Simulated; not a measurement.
LaAl$_{4}$ (charge −0.25): single-point calculation

System: LaAl$_{4}$ (Immm, 5 atoms in the cell, total charge −0.25).
Method: DFT PBE, scalar-relativistic, plane waves, PAW, no spin polarisation.

The structure derives from a Materials Project entry. Figures and captions count atoms from 1; the log counts them from 0 in places.

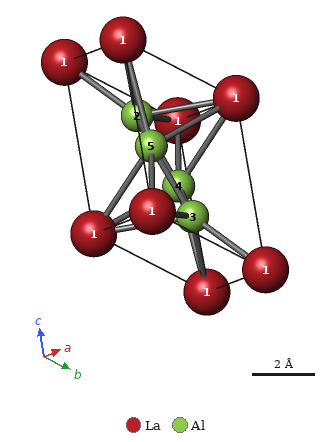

Fig. 1: The structure (ball-and-stick view of the cell of the calculation, seen at an oblique angle; atoms are numbered from 1 in the order of the input).

Key numbers:

```tsv
quantity	value
outcome	converged
space group (tolerance 0.01 Å)	Immm (71)
electrons treated	23.250
free energy	−8399.6584 eV
Fermi energy	8.846 eV
gap on the k-point mesh	none (metallic)
pressure	−1.28 GPa
largest force (length of the vector)	0.088 eV/Å
hardware	2 threads of Arm Neoverse N1, 98 GiB of memory available, shared host
wall time	63 s (CPU time 2.1 min)
peak memory	0.45 GiB
```

The input:
```yaml
crystal:
  lattice:
    - [4.33789614, 0.0, 0.0]
    - [0.0, -4.3601882934, 0.0]
    - [-2.16894807, 2.1800941467, -5.5901744]
  atoms:
    - { symbol: La, position: [0.0, 0.0, 0.0] }
    - { symbol: Al, position: [0.38507454, 0.38507454, 0.77014908] }
    - { symbol: Al, position: [0.61492546, 0.61492546, 0.22985092] }
    - { symbol: Al, position: [0.2505731, 0.7505731, 0.5011462] }
    - { symbol: Al, position: [0.7494269, 0.2494269, 0.4988538] }
total_charge: -0.25
basis:
  ecutwfc: 420
  fft_grid_basis: typed
kpoints:
  mp_grid: { grid: [8, 8, 8] }
hamiltonian:
  xc: pbe
  pseudopotentials: { kind: paw }
scf:
  occupations: { method: gaussian, width: 0.05 }
output:
  forces: true
  stress: true
  eigenvalues: true
  bader: true
  write_density: true
  volumetric_format: npy
```

Command:
```bash
dft run input.yaml --threads 2 --pin off --max-ram 4096MiB --backend cpu --events-out ev --progress --plain --runs-dir out
```

Log:
```
Engine: dft, aarch64-unknown-linux-gnu
Pseudopotentials: kind: paw
Pseudopotential: La, paw, valence charge 11, recommended cutoff 420 eV (normal), La.paw
Pseudopotential: Al, paw, valence charge 3, recommended cutoff 420 eV (normal), Al.paw
Functional definition: PBE
  parameter kappa = 0.804
  parameter beta = 0.06672455060314922
  exchange = pbe_x(kappa = kappa, mu = beta*pi^2/3)
  correlation = pbe_c(beta = beta)
Crystal: 5 atoms, lattice volume = 105.733 Å³
Basis set: ecut = 420 eV, 2079 PW (Γ), exchange–correlation on 60×60×90 points (8 copies of the dense FFT grid, shifted against one another)
Bands: 17, of which v1, the nominal top of the filled ones, is band 12 counted from 1 (11 counted from 0)
Symmetry: 8 space group operations
Space group: Immm (ITA 71), of the structure as read, at distance tolerance 4.7e-5 Å
k-points: 95 of 512
Non-local potential: La, projectors of the file, l = 0: 3, l = 1: 2, l = 2: 2, l = 3: 3
Non-local potential: Al, projectors of the file, l = 0: 2, l = 1: 2, l = 2: 1
PAW form: soft (Blöchl's): semilocal exchange-correlation on the pseudo side does not see the compensation charge
PAW one-centre angular grid: La, 590 points (default); XC on 64 Gauss nodes
PAW one-centre angular grid: Al, 110 points (default); XC on 64 Gauss nodes
Initial density: superposition of atomic densities (neutral atoms scaled as one to the charged cell's electrons: chi_scale 0, normalization atom), corrected by the library's trained network
Initial wavefunctions: pseudopotential atomic-orbital guess
Functional: x = pbe(κ = 0.804, μ = 0.2195149727645171), c = pbe(β = 0.06672455060314922)
SCF iter   1: F=—  HF=-8399.691692 eV  |F-HF|=—  |Δ(HF+E_count)|=         —  Δρ=6.18e-3  dr2=1.21e-1  ethr=1.77e-3  ⟨swp⟩=6.2  Hψ=9679  notcnv=0
preconditioner: auto → Kerker (q_TF=auto, 2.120 Å⁻¹)  [metal: Δε(μ)=0.014 eV  Ē_g=8.813 eV  σ=0.050 eV  W_gap=0.15  n_scr=14 (ndim 8)  ℏωp=16.6 eV  f_vac=0.000  D(μ)=2.26/eV (n_scr^D=10)]
SCF iter   2: F=—  HF=-8399.663619 eV  |F-HF|=—  |Δ(HF+E_count)|=   2.81e-2  Δρ=2.60e-3  dr2=2.14e-2  ethr=5.19e-4  ⟨swp⟩=3.3  Hψ=3416  notcnv=0  defer=81
SCF iter   3: F=—  HF=-8399.658591 eV  |F-HF|=—  |Δ(HF+E_count)|=   5.03e-3  Δρ=7.18e-4  dr2=4.46e-4  ethr=9.19e-5  ⟨swp⟩=4.2  Hψ=3402  notcnv=0  defer=83
SCF iter   4: F=—  HF=-8399.658479 eV  |F-HF|=—  |Δ(HF+E_count)|=   1.11e-4  Δρ=2.36e-4  dr2=1.43e-4  ethr=1.92e-6  ⟨swp⟩=2.2  Hψ=3116  notcnv=0  defer=82
SCF iter   5: F=—  HF=-8399.658446 eV  |F-HF|=—  |Δ(HF+E_count)|=   3.35e-5  Δρ=4.76e-5  dr2=3.67e-6  ethr=6.17e-7  ⟨swp⟩=2.0  Hψ=2922  notcnv=0  defer=82
SCF iter   6: F=—  HF=-8399.658432 eV  |F-HF|=—  |Δ(HF+E_count)|=   1.33e-5  Δρ=1.16e-5  dr2=3.51e-7  ethr=1.58e-8  ⟨swp⟩=2.2  Hψ=2595  notcnv=0  defer=82
SCF iter   7: F=-8399.658432 eV  HF=-8399.658432 eV  |F-HF|=3.52e-9  |Δ(HF+E_count)|=   6.75e-8  Δρ=1.60e-6  dr2=5.13e-9  ethr=4.30e-10  ⟨swp⟩=10.1  Hψ=8146  notcnv=0
SCF 1 converged in 7 iterations: F = -8399.658432 eV  dr2 = 5.13e-9
  greatest PAW one-centre occupation: 0.971 electrons in one spin orbital (limit 2), on the La atom at site 0 (counted from 0), in its partial waves of l = 0
```

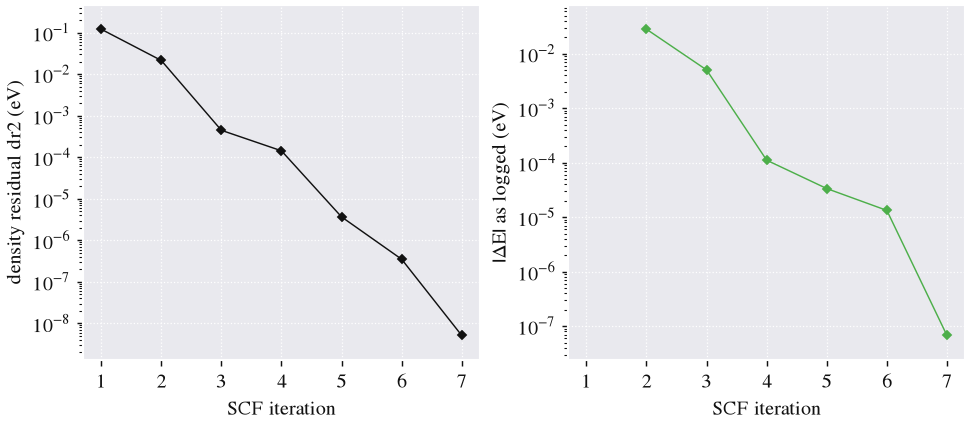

Fig. 2: Convergence of the self-consistent field: density residual dr2 and size of the energy change against the SCF iteration. The residual falls at every step.

```
SCF converged after 7 iterations
Free energy (F): -8399.658432 eV
Harris-Foulkes:  -8399.658432 eV  (|F-HF|=3.52e-9)
Internal energy: -8399.655608 eV  (E = F + TS)
E sigma→0 (E₀):  -8399.657020 eV
Entropy (-TS):   -0.002824 eV (-0.565 meV/atom)
Fermi energy:    8.845892 eV
--- Per-component energies (eV) ---
  E_band       = -18.687598
  E_kinetic    = 284.486518
  E_local      = -393.405212  (includes V_loc(G=0)·N_el)
  E_nonlocal   = 139.285117
  E_hartree    = 147.707569
  E_xc         = -299.416008
  E_vxc        = -264.856196  (∫ρ·V_xc dr)
  E_paw        = -7287.326229  (= ΣΔE_a)
  E_vpaw       = -79.614215  (= ΣTr[D̂ρ^β])
  E_aug_tail   = -0.000009  (compensation charges beyond the density's cutoff)
  E_ewald      = -990.987354
  E_smearing   = -0.002824  (= −TS)
  E_closure    = 0.000000  (closes the sum)
  E_deformation_potential = -3.997191  (in the stress; not in F)
  Σ components = -8399.658432   (vs F -8399.658432, Δ=0.00e0)
--- Forces (eV/Å), atoms counted from 1 ---
  atom   1  La     0.00000000     0.00000000     0.00000000
  atom   2  Al    -0.00000000     0.00000000    -0.08827689
  atom   3  Al     0.00000000    -0.00000000     0.08827689
  atom   4  Al     0.00000000     0.00000000     0.00392858
  atom   5  Al    -0.00000000    -0.00000000    -0.00392858
  max |Σ_I F_I| component: 5.55e-31 eV/Å
--- Stress (GPa, compression-positive) ---
       -1.348892       0.000000       0.000000
        0.000000      -1.528243      -0.000000
        0.000000      -0.000000      -0.949890
  P = ⅓ Tr σ = -1.2757 GPa (-12.757 kbar)
--- Band table (eV; the first three rows and the last of 95) ---
  k-point 0: bands = ["-24.0161", "-7.8469", "-7.6936", "-7.6871", "-0.8329", "3.9644", "4.0776", "6.1308", "6.1878", "7.2694", "7.3885", "8.9698", "9.0115", "9.3858", "10.6069", "10.6072", "10.6525"]
  k-point 1: bands = ["-24.0161", "-7.8528", "-7.6939", "-7.6874", "-0.7526", "3.1513", "4.9809", "6.1692", "6.2263", "6.8601", "7.9143", "8.9758", "9.0186", "9.1167", "10.5725", "10.5743", "10.6266"]
  k-point 2: bands = ["-24.0160", "-7.8669", "-7.6946", "-7.6881", "-0.5306", "2.3908", "6.0059", "6.2681", "6.3254", "6.5239", "8.5814", "8.6411", "8.9821", "9.0276", "10.4506", "10.4567", "10.5300"]
  k-point 94: bands = ["-23.9921", "-7.9088", "-7.9030", "-7.7833", "1.9961", "3.1035", "3.1097", "3.1805", "5.5056", "6.4359", "6.4504", "8.1751", "10.1606", "10.1706", "10.7068", "10.7153", "10.7371"]
--- Bader charges: 5 sites ---
  site symbol  charge [e]  shift [e]
     0     La      1.1462     0.0000
     1     Al     -0.6383     0.0061
     2     Al     -0.6383     0.0061
     3     Al     -0.0598     0.0061
     4     Al     -0.0598     0.0061
  estimated error of the sums over rays = 1.1e-3 e
```

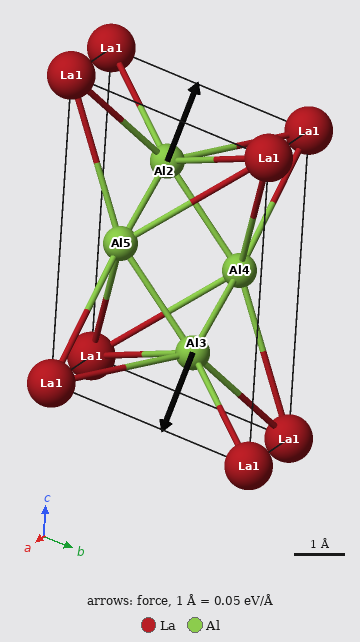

Fig. 3: Forces on the atoms as black arrows (ball-and-stick view of the cell of the calculation, seen slightly off an axis; atoms are numbered from 1 in the order of the input); the smallest are left out. The largest act on Al2, Al3 (0.09 eV/Å). The geometry is not a stationary point of this energy.

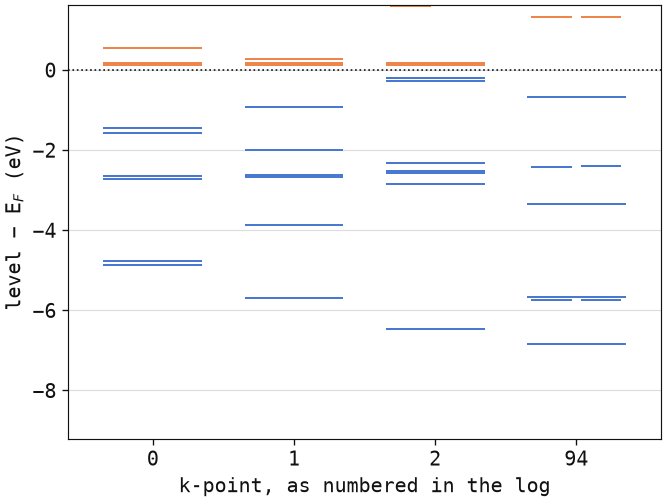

Fig. 4: Kohn–Sham levels near the Fermi level (dotted) at the few k-points that the log prints; levels within 0.02 eV of each other stand side by side. The system is metallic on the full mesh.
